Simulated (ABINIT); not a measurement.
# Zone-centre vibrations of LiBr

LiBr, cubic, space group Fm3̄m (No. 225), with a = 5.310 Å. Zone-centre modes computed with LDA in ABINIT (a plane-wave cutoff of 898 eV and 6 × 6 × 6 k-points), at the computed lattice constants. Each line is drawn with a width of 10 cm⁻¹, chosen for the plot; the lines are those of transverse modes, and the longitudinal ones of polar modes lie higher.

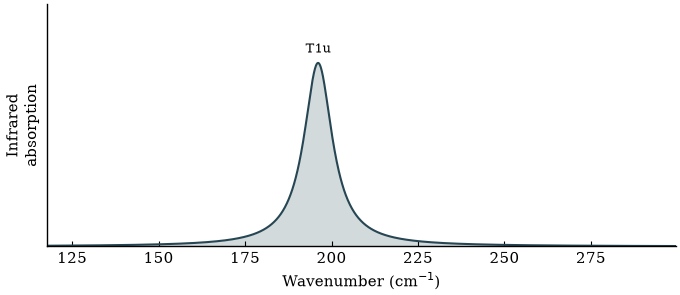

With two atoms in the primitive cell there are 3 optical modes. The two transverse ones lie at 196.1 cm⁻¹; the longitudinal one is lifted by its electric field. The vibrations raise the dielectric constant from 3.69 (electrons alone) to 11.58. By the Lyddane–Sachs–Teller relation the longitudinal partner of the single infrared mode then lies at 347 cm⁻¹.

Measured cost of this study's runs, whether or not they are used above (ABINIT, LDA, LiBr, 2 atoms, k-mesh 6×6×6, cutoff 33 Ha), on shared hosts:

| run | hardware | wall time |
| --- | --- | --- |
| single point | 4 MPI ranks of Arm Neoverse V2 | 4 s |
| zone-centre linear response | 4 MPI ranks of Arm Neoverse V2 | 2.1 min |
| zone-centre analysis | 1 thread of Arm Neoverse V2 | 0.55 s |

Each time is that of one step. Some steps read the files of earlier runs, which need not all be listed here.
